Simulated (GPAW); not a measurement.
# KCeS2: which magnetic order is lowest, part 2 of 2

Does KCeS2 prefer parallel or opposed moments, or none?

GPAW 26.7.0; PBE with U = 6 eV on Ce f; plane waves with GPAW's PAW setups, scalar-relativistic.

So far. Step 2 (Order 1, typed as ferro +): After 28 cycles the largest moment stands at 0.950 μB.

### Step 3. Run 2 (antiferro q=(0,0,1/2) +-)

Reversing part of the moments tests the sign of the couplings between them.

This order needs a doubled cell of 8 atoms. Its mesh is chosen so that both cells sample the same points.

File order2.py:

```python
import json
import numpy as np
from ase import Atoms
from ase.parallel import paropen, parprint
from gpaw import GPAW

atoms = Atoms(['K', 'K', 'Ce', 'Ce', 'S', 'S', 'S', 'S'],
    cell=[[2.11791868, 1.22278092, 7.32507657],
         [-2.11791868, 1.22278092, 7.32507657],
         [0.0, -4.89112369, 14.65015314]],
    scaled_positions=[[0.5, 0.5, 0.25],
         [0.5, 0.5, 0.75],
         [0.0, 0.0, 0.0],
         [0.0, 0.0, 0.5],
         [0.26388192, 0.26388192, 0.13194096],
         [0.26388192, 0.26388192, 0.63194096],
         [0.73611808, 0.73611808, 0.36805904],
         [0.73611808, 0.73611808, 0.86805904]],
    pbc=True,
    magmoms=[0.0, 0.0, 1.0, -1.0, 0.0, 0.0, 0.0, 0.0])
atoms.calc = GPAW(mode={'name': 'pw', 'ecut': 700},
    xc='PBE',
    kpts={'size': (6, 6, 3), 'gamma': True},
    occupations={'name': 'fermi-dirac', 'width': 0.02},
    convergence={'density': 1e-05, 'energy': 1e-05},
    maxiter=200,
    setups={'Ce': ':f,6.0'},
    symmetry={'tolerance': 1e-4},
    txt='order2.txt')
e = atoms.get_potential_energy(force_consistent=True)
res = {'free_energy': e, 'energy_sigma0': atoms.get_potential_energy(), 'fermi_energy': atoms.calc.get_fermi_level()}
res['moments'] = atoms.get_magnetic_moments().tolist()
res['total'] = atoms.get_magnetic_moment()
parprint('site moments (muB):', np.round(res['moments'], 3))
parprint(f"total moment: {res['total']:.3f} muB")
parprint(f'free energy: {e:.6f} eV')
atoms.calc.write('order2.gpw')
with paropen('results.json', 'w') as f:
    json.dump(res, f)
```

Command:

```bash
> OMP_NUM_THREADS=1 mpirun -n 4 gpaw python order2.py > order2.log
```

Numbers of over 12 decimals in the logs are rounded to 6 here.

The log of the run:

```text
UserWarning: The angles between your unit-cell vectors are 31.8, 31.8 and 31.8 degrees.  Results may be wrong!  Please Niggli-reduce your unit-cell so that the angles are closer to 90 degrees:

  from ase.build import niggli_reduce
  niggli_reduce(atoms)

UserWarning: The angles between your unit-cell vectors are 31.8, 31.8 and 31.8 degrees.  Results may be wrong!  Please Niggli-reduce your unit-cell so that the angles are closer to 90 degrees:

  from ase.build import niggli_reduce
  niggli_reduce(atoms)

UserWarning: The angles between your unit-cell vectors are 31.8, 31.8 and 31.8 degrees.  Results may be wrong!  Please Niggli-reduce your unit-cell so that the angles are closer to 90 degrees:

  from ase.build import niggli_reduce
  niggli_reduce(atoms)

UserWarning: The angles between your unit-cell vectors are 31.8, 31.8 and 31.8 degrees.  Results may be wrong!  Please Niggli-reduce your unit-cell so that the angles are closer to 90 degrees:

  from ase.build import niggli_reduce
  niggli_reduce(atoms)

site moments (muB): [ 0.     0.     0.961 -0.961 -0.003  0.003  0.003 -0.003]
total moment: 0.000 muB
free energy: -43.612038 eV

--- order2.txt ---
Input parameters:
  mode=PW(ecut=700),
  convergence={'density': 1e-05, 'energy': 1e-05},
  kpts=MonkhorstPack(size=(6, 6, 3), gamma=True),
  maxiter=200,
  occupations=Occupations(name='fermi-dirac', width=0.02),
  setups={'Ce': ':f,6.0'},
  symmetry=Symmetry(tolerance=0.0001),
  xc=XC(name='PBE')

Diagonalizing LCAO Hamiltonian
Converting LCAO to pw mode

       S

       K
         S

       S
         K

       Ce
         S

         Ce

Atoms  # Å, Bohr magnetons
|   | symbol |         x |         y |         z |    initial magnetic moments |
|---|--------|-----------|-----------|-----------|-----------------------------|
| 0 |      K |  0.000000 | -0.000000 | 10.987615 | ( 0.0000,  0.0000,  0.0000) |
| 1 |      K |  0.000000 | -2.445562 | 18.312691 | ( 0.0000,  0.0000,  0.0000) |
| 2 |     Ce |  0.000000 |  0.000000 |  0.000000 | ( 0.0000,  0.0000,  1.0000) |
| 3 |     Ce |  0.000000 | -2.445562 |  7.325077 | ( 0.0000,  0.0000, -1.0000) |
| 4 |      S | -0.000000 | -0.000000 |  5.798866 | ( 0.0000,  0.0000,  0.0000) |
| 5 |      S | -0.000000 | -2.445562 | 13.123942 | ( 0.0000,  0.0000,  0.0000) |
| 6 |      S |  0.000000 | -0.000000 | 16.176364 | ( 0.0000,  0.0000,  0.0000) |
| 7 |      S |  0.000000 | -2.445562 | 23.501440 | ( 0.0000,  0.0000,  0.0000) |

Unit cell  # Å
| periodic |         x |         y |         z |   lengths |    angles |
|----------|-----------|-----------|-----------|-----------|-----------|
|      yes |  2.117919 |  1.222781 |  7.325077 |  7.722533 | 31.834863 |
|      yes | -2.117919 |  1.222781 |  7.325077 |  7.722533 | 31.834863 |
|      yes |  0.000000 | -4.891124 | 14.650153 | 15.445066 | 31.834863 |

Number of symmetries: 4

BZ-sampling:
  Number of BZ points: 108
  Number of IBZ points: 34

  Monkhorst-Pack size: [6, 6, 3]
  Monkhorst-Pack shift: [0.083333, 0.083333, 0.0]

Plane wave coefficients: 9616
Cutoff: 700.0 eV

Spin-components: 2 (collinear spins)
Bands:           44
Projectors:      46
Spin-degeneracy: 1
Datatype:        complex128

Parallelization:
  kpt:    4
  domain: 1
  band:   1

Density:
  Valence electrons: 66.0
  Components: 2
  Grid points: [48 48 96]
  Charge: 0.0  # |e|

Potential:
  Grid points: [48 48 96]

[... setups left out ...]
Reference energy: -558403.631356  # eV

eigensolver:
  PPCG
  Converge bands: occupied
  niter=2

density mixing:
  MSR1-Mixer
  Pratt-step length: 0.05
  Maximum mixing coefficient: 0.75
  Old densities: 10
  SVD Regularization: 0.005
  Good broyden scale: 1.0
  Trust region scale: 1.0
  Backstep threshold: 4.0
  History deletion threshold: 6.0
  Fourier metric: weight=20.0, sigma=0.015

occupation numbers:
  Fermi-Dirac:
    width: 0.0200  # eV

poisson solver:
  ecut: 5600.0  # eV

xc functional:
  name: PBE with 2 nearest neighbor stencil

convergence criteria:
- Maximum integral of absolute [dens]ity change: 1e-05 electrons / valence electron
- Maximum [total energy] change in last 3 cyles: 1e-05 eV / valence electron
- Maximum integral of absolute [eigenst]ate change: 4e-08 eV^2 / valence electron
maximum number of iterations: 200

SCF iterations
|iter     |      energy | eigst |  dens |  magmom |
|---------|-------------|-------|-------|---------|
|iter:   1|       0s |  -42.136706 | +0.34 |       |  +0.0000|
|iter:   2|      34s |  -41.251170 | -0.84 | -0.93 |  -0.0000|
|iter:   3|      69s |  -40.630295 | -0.34 | -0.98 |  +0.0000|
|iter:   4|     105s |  -42.524939 | -0.79 | -1.21 |  -0.0000|
|iter:   5|     141s |  -43.377618 | -1.07 | -1.47 |  +0.0000|
|iter:   6|     177s |  -43.567579 | -1.49 | -1.95 |  +0.0000|
|iter:   7|     213s |  -43.603214 | -2.47 | -2.40 |  +0.0000|
|iter:   8|     249s |  -43.609232 | -3.13 | -2.78 |  +0.0000|
|iter:   9|     284s |  -43.610051 | -3.64 | -3.14 |  +0.0000|
|iter:  10|     320s |  -43.611365 | -3.30 | -3.35 |  -0.0000|
|iter:  11|     356s |  -43.611926 | -3.36 | -3.41 |  -0.0000|
|iter:  12|     392s |  -43.612024c| -4.10 | -3.66 |  -0.0000|
|iter:  13|     427s |  -43.612034c| -5.33 | -4.25 |  -0.0000|
|iter:  14|     462s |  -43.612037c| -5.40 | -4.58 |  -0.0000|
|iter:  15|     498s |  -43.612037c| -6.48 | -4.94 |  +0.0000|
|iter:  16|     533s |  -43.612038c| -6.96 | -5.40c|  +0.0000|
|iter:  17|     560s |  -43.612038c| -7.49c| -5.80c|  +0.0000|

Converged in 17 steps
Energy contributions relative to reference atoms: (reference = -558403.631356)

Energy contributions:
  Kinetic:          50.839540
  Coulomb:         -47.783911
  Zero:             -1.746703
  External:          0.000000
  Xc:              -44.920964
  Entropy:          -0.000000
  Spinorbit:         0.000000
  ----------------------------
  Free energy:     -43.612038
  Extrapolated:    -43.612038

dipole moment: (0.000000, -0.000007, -278.996536)  # |e|*Ang

Total magnetic moment: (0.000000, 0.000000, 0.000000)

Local magnetic moments
|        x |        y |         z |
|----------|----------|-----------|
| 0.000000 | 0.000000 |  0.000000 |  # K    0
| 0.000000 | 0.000000 |  0.000000 |  # K    1
| 0.000000 | 0.000000 |  0.960861 |  # Ce   2
| 0.000000 | 0.000000 | -0.960861 |  # Ce   3
| 0.000000 | 0.000000 | -0.002658 |  # S    4
| 0.000000 | 0.000000 |  0.002658 |  # S    5
| 0.000000 | 0.000000 |  0.002658 |  # S    6
| 0.000000 | 0.000000 | -0.002658 |  # S    7

Fermi level: 5.711
Eigenvalues  # (at kpt = [0.000, 0.000, 0.000])
| band index |      eig [eV] | occ [0-1] |      eig [eV] | occ [0-1] |
|------------|---------------|-----------|---------------|-----------|
|          0 |       -29.026 |     1.000 |       -29.026 |     1.000 |
|        ... |               |           |               |           |
|         25 |         2.954 |     1.000 |         2.954 |     1.000 |
|         26 |         2.956 |     1.000 |         2.956 |     1.000 |
|         27 |         3.259 |     1.000 |         3.259 |     1.000 |
|         28 |         3.489 |     1.000 |         3.489 |     1.000 |
|         29 |         3.735 |     1.000 |         3.735 |     1.000 |
|         30 |         3.921 |     1.000 |         3.921 |     1.000 |
|         31 |         4.118 |     1.000 |         4.118 |     1.000 |
|         32 |         4.118 |     1.000 |         4.118 |     1.000 |
|         33 |         8.856 |     0.000 |         8.856 |     0.000 |
|         34 |         9.014 |     0.000 |         9.014 |     0.000 |
|         35 |         9.079 |     0.000 |         9.079 |     0.000 |
|         36 |         9.162 |     0.000 |         9.162 |     0.000 |
|         37 |         9.174 |     0.000 |         9.174 |     0.000 |
|         38 |         9.513 |     0.000 |         9.513 |     0.000 |
|         39 |         9.621 |     0.000 |         9.621 |     0.000 |
|         40 |         9.664 |     0.000 |         9.664 |     0.000 |
|        ... |               |           |               |           |
|         43 |         9.987 |     0.000 |         9.987 |     0.000 |

Gap: 2.612 eV
Transition (v -> c):
  (s=1, k=0, n=32, [0.00, 0.00, 0.00]) -> (s=1, k=12, n=33, [0.33, -0.17, -0.33])
Direct/indirect transitions are different
Direct gap: 2.695 eV
Transition at: (s=1, k=21, n=32, [0.33, 0.33, -0.33])
```

Wall time 10 min (4 MPI ranks of Arm Neoverse V2, shared host); peak memory 3.4 GiB.

Spin moment in the augmentation sphere by atom:

| atom | spin moment in the augmentation sphere (μB) |
| --- | --- |
| K1 | 0.000 |
| K2 | 0.000 |
| Ce3 | 0.961 |
| Ce4 | -0.961 |
| S5 | -0.003 |
| S6 | 0.003 |
| S7 | 0.003 |
| S8 | -0.003 |

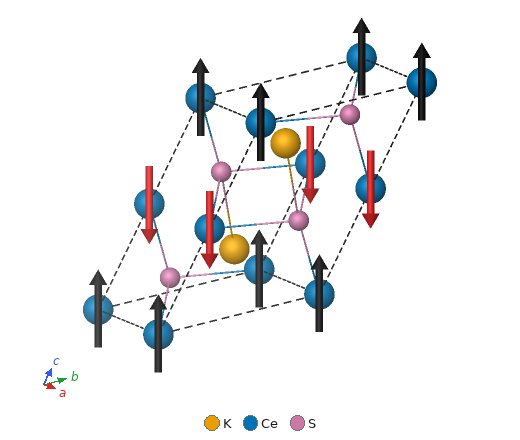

Spin moment in the augmentation sphere as arrows, the longest 0.961 μB. Up and down stand for the sign. Arrows give size and sign along the axis of quantisation, drawn up and down the page. The two directions have two colours. Bonds to atoms that aren't drawn are left out. Some periodic images of atoms are drawn too.

This step gave:

* magnetization: 0 μB
* final state: antiferromagnetic

It lies 1359 meV a seeded atom under the first start, and its largest moment is 0.961 μB against 0.950 μB.

### Step 4. Run 3 (no spin polarisation)

A run without seeds gives the energy of the state without moments.

File nospin.py:

```python
import json
import numpy as np
from ase import Atoms
from ase.parallel import paropen, parprint
from gpaw import GPAW

atoms = Atoms(['K', 'Ce', 'S', 'S'],
    cell=[[2.11791868, 1.22278092, 7.32507657],
         [-2.11791868, 1.22278092, 7.32507657],
         [0.0, -2.44556184, 7.32507657]],
    scaled_positions=[[0.5, 0.5, 0.5],
         [0.0, 0.0, 0.0],
         [0.26388192, 0.26388192, 0.26388192],
         [0.73611808, 0.73611808, 0.73611808]],
    pbc=True)
atoms.calc = GPAW(mode={'name': 'pw', 'ecut': 700},
    xc='PBE',
    kpts={'size': (6, 6, 6), 'gamma': True},
    occupations={'name': 'fermi-dirac', 'width': 0.02},
    convergence={'density': 1e-05, 'energy': 1e-05},
    maxiter=200,
    setups={'Ce': ':f,6.0'},
    symmetry={'tolerance': 1e-4},
    txt='nospin.txt')
e = atoms.get_potential_energy(force_consistent=True)
res = {'free_energy': e, 'energy_sigma0': atoms.get_potential_energy(), 'fermi_energy': atoms.calc.get_fermi_level()}
parprint(f'free energy: {e:.6f} eV')
atoms.calc.write('nospin.gpw')
with paropen('results.json', 'w') as f:
    json.dump(res, f)
```

Command:

```bash
> OMP_NUM_THREADS=1 mpirun -n 4 gpaw python nospin.py > nospin.log
```

The log of the run:

```text
UserWarning: The angles between your unit-cell vectors are 31.8, 31.8 and 31.8 degrees.  Results may be wrong!  Please Niggli-reduce your unit-cell so that the angles are closer to 90 degrees:

  from ase.build import niggli_reduce
  niggli_reduce(atoms)

[...]
|          0 |       -29.891 |     2.000 |
|        ... |               |           |
|          8 |        -6.707 |     2.000 |
|          9 |        -5.787 |     2.000 |
|         10 |         1.717 |     2.000 |
|         11 |         2.532 |     2.000 |
[...]
|         20 |         7.656 |     0.000 |
|         21 |         7.656 |     0.000 |
|         22 |         7.730 |     0.000 |
|         23 |         7.927 |     0.000 |

No gap
No difference between direct/indirect transitions

[key lines of the parts left out:]
Free energy:     -19.751603
Converged in 19 steps
dipole moment: (0.000000, 0.000000, -142.236063)  # |e|*Ang
Fermi level: 6.646
```

Elapsed: 81 s, on 4 MPI ranks; peak memory 1.4 GiB; 5.4 min of CPU time.

This step gave:

```
final state : non-magnetic (no spin polarisation)
```

It lies 695 meV a seeded atom over the first start.

### Step 5. Energies of the orders

These are free energies at a smearing of 0.02 eV, so its entropy term is in the differences. They are divided by the number of seeded atoms, so that cells of unlike size compare. Wavevectors q in the names are fractions of the reciprocal vectors of the first run's cell.

Orders:

| start | final state | typed order kept | energy over the lowest (meV a seeded atom) | largest site moment (μB) | net moment (μB a primitive cell) | mesh matched | CPU time (s) |
| --- | --- | --- | --- | --- | --- | --- | --- |
| ferro + | ferromagnetic | yes | 1359 | 0.9499 | 1 | yes | 925.6 |
| antiferro q=(0,0,1/2) +- | antiferromagnetic | yes | 0 | 0.9609 | 0 | yes | 2445 |
| no spin polarisation | non-magnetic | - | 2054 | 0 | 0 | yes | 323.6 |

### Step 6. Summary of results

```
moments, largest by run : 0.950, 0.961, 0 μB
spread of the energies  : 2054 meV a seeded atom
```

In words: No order can be named lowest. Under a U these runs may have ended in unlike orbital states: their energies lie far apart for exchange between like ions, or the runs differ in kind. The occupations were not compared, so the differences can't be taken as exchange energies. Open f shells have many stationary orbital fillings, so the state need not be the lowest, and spin-only moments miss the orbital part.

[Logs and program files are shortened in this print: banners, set-up blocks, solver, clock and traceback lines can be left out without a mark of their own.]

[Logs are printed without paths, hosts, clocks, repeated set-up lines and the standing remarks that a program may print on its own settings, such as how far it seeks lower states.]

[Hosts, paths, dates, database ids (printed as entryN), source tags and the programs' standing remarks are cut or masked in the printed files.]

[Where a cell is said to come from a database of computed structures, the database is the Materials Project.]
